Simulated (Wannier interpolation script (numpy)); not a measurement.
# The intrinsic spin Hall effect of Ag

Ag (space group Im3̄m, No. 229); a = 3.311 Å. The sum runs over 108 × 108 × 108 k-points of a Wannier model, built from a PBE run with spin–orbit coupling in the unnamed code on 6 × 6 × 6 points, with Fermi occupations at 300 K. Here σ^z_xy means spin along z carried along x by a field along y, in units of (ħ/e) S/cm; papers that use ħ/2e print twice the number. In this cubic crystal one number holds for every such set of perpendicular axes, up to the sign.

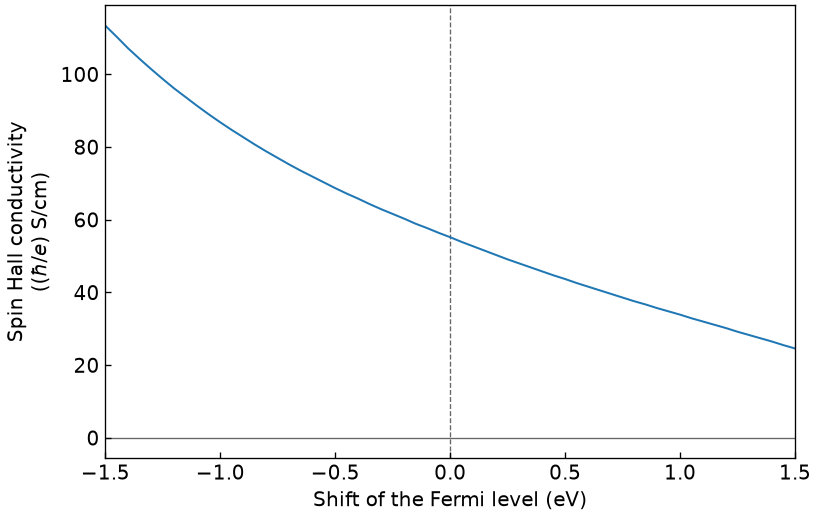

**What spin Hall conductivity does the plot give for the neutral crystal?** 55 (ħ/e) S/cm.

**Does the sign change within the plot, and where?** No.

**Would a small change of filling matter?** Not much: within ±0.1 eV the value runs from 53 to 58 (ħ/e) S/cm.

Other potentials or Wannier functions can move such values by a tenth or more. The bands are held fixed while the Fermi level moves. What impurities add to the effect isn't part of this sum. Ag normally takes another structure (Fm3̄m).

The underlying crystal structure is not the ambient form of Ag, or its cell was measured under non-ambient conditions.

Values given without a source come from calculations.

Run time: 37 s on 2 threads of Arm Neoverse V1, shared host (Wannier interpolation script, sums over meshes up to 108×108×108, PBE, spin-orbit, Ag, 1 atom, k-mesh 6×6×6, cutoff 420 eV). The earlier runs whose files it reads are not counted.
